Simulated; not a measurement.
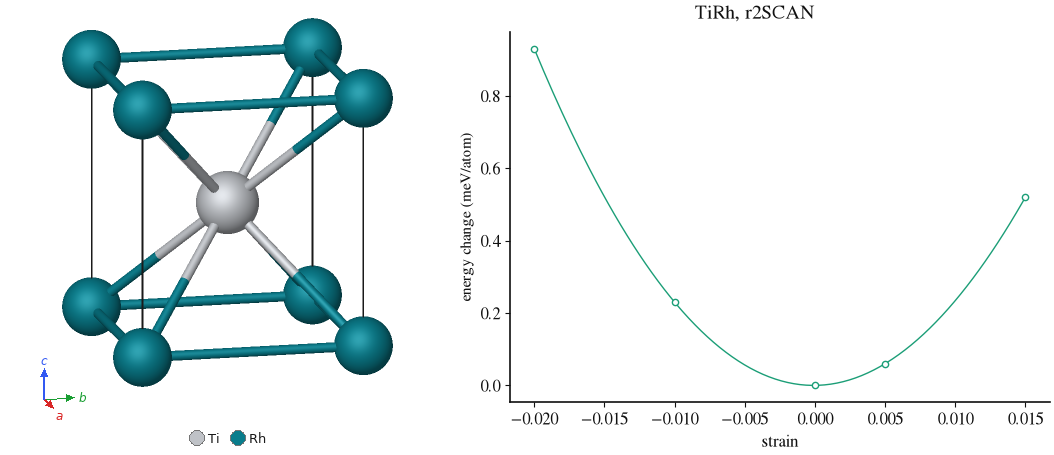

The figure shows the energy change against strain for TiRh, space group P4/mmm (No. 123). The cell is drawn beside the plot.

The given structure:
```yaml
crystal:
  lattice:
    - [2.98800, 0.00000, 0.00000]
    - [0.00000, 2.98800, 0.00000]
    - [0.00000, 0.00000, 3.35000]
  atoms:
    - { symbol: Ti, position: [0.50000, 0.50000, 0.50000] }
    - { symbol: Rh, position: [0.00000, 0.00000, 0.00000] }
```

How it was computed, with an electronic-structure code: homogeneous strain of a crystal along one Voigt pattern with engineering shear, fractional coordinates fixed, by plane-wave density functional theory with PAW datasets, free energies less that of the undisturbed cell, pressure positive in compression; scalar-relativistic. Level: r2SCAN, no spin polarisation.

wave cutoff 500 eV; k mesh 16×16×14; occupations Gaussian; smearing width 0.15 eV; k shift (0, 0, 0) (mesh steps); start as given; strain pattern (0, 0, 0, 0, 1, 0) (xx yy zz yz xz xy with engineering shear).

From this curve and the settings, what does the calculation give for the tensile stress summed over the strain pattern and pressure at the same points?

The tensile stress summed over the strain pattern rises from −1.017 GPa at strain −0.020 to 0.765 GPa at 0.015, and changes sign near 0.000. The pressure goes from −3.023 GPa at strain −0.020 to −3.048 GPa at 0.015, not monotonically, with a low of −3.080 GPa at 0.000.

```csv
strain,tensile stress summed over the strain pattern (GPa),pressure (GPa)
-0.020,-1.017,-3.023
-0.010,-0.511,-3.066
0.000,0.000,-3.080
0.005,0.256,-3.077
0.015,0.765,-3.048
```

Keep in mind: reference crystal is not relaxed.

Timing: 5 of the runs behind this (r2SCAN single point; inputs of 2 atoms) took 29 to 89 s of wall time each (median 88 s), on one thread of Arm Neoverse V1. Launch command: `dft run input.yaml --threads 1 --pin off --max-ram 2560MiB --backend cpu --events-out ev --progress --plain --runs-dir out`. The hosts were shared, so the times are rough. The program was a development build.
